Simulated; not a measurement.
# Density of states of KCdCO₃F

KCdCO₃F, hexagonal, space group P6̄c2 (No. 188), with a = 5.135 Å and c = 8.846 Å. A PBEsol calculation by the program (a plane-wave cutoff of 420 eV and 6 × 6 × 4 k-points); the density of states was taken on 12 × 12 × 6 k-points. Zero is the top of the valence band. Much of the empty weight without a curve is what the projection leaves unassigned; part of that should be K 3d, which it lacks.

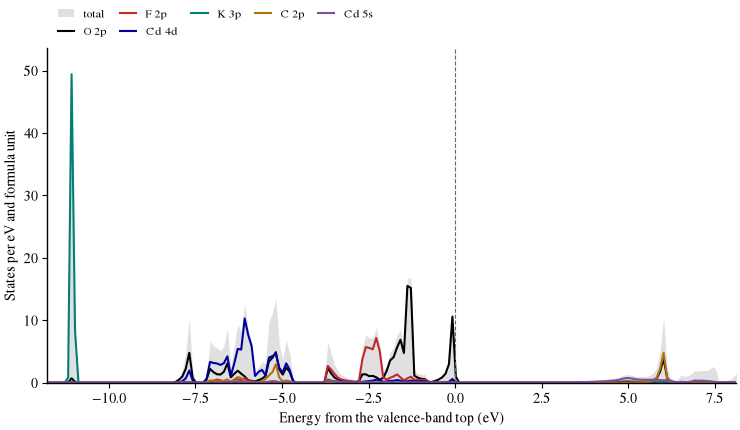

The uppermost 1 eV of the filled states is mainly O 2p (83 %). A gap of 3.1 eV follows; the lowest empty states (up to 1.5 eV above the edge) are a mix of Cd 5s (42 %), K 4s (25 %) and O 2p (12 %). The highest peak of filled states in the plot, at about −11.1 eV, is almost purely K 3p (98 %).

With PBEsol, a closed shell like Cd 4d comes out too close to the valence-band top. PBEsol as a rule gives too small a gap.

Measured cost: 2.5 min on 2 threads of Arm Neoverse V2, shared host (SCF, bands and DOS, PBEsol, KCdCO3F, 14 atoms, k-mesh 6×6×4, cutoff 420 eV, dense mesh 12×12×6).
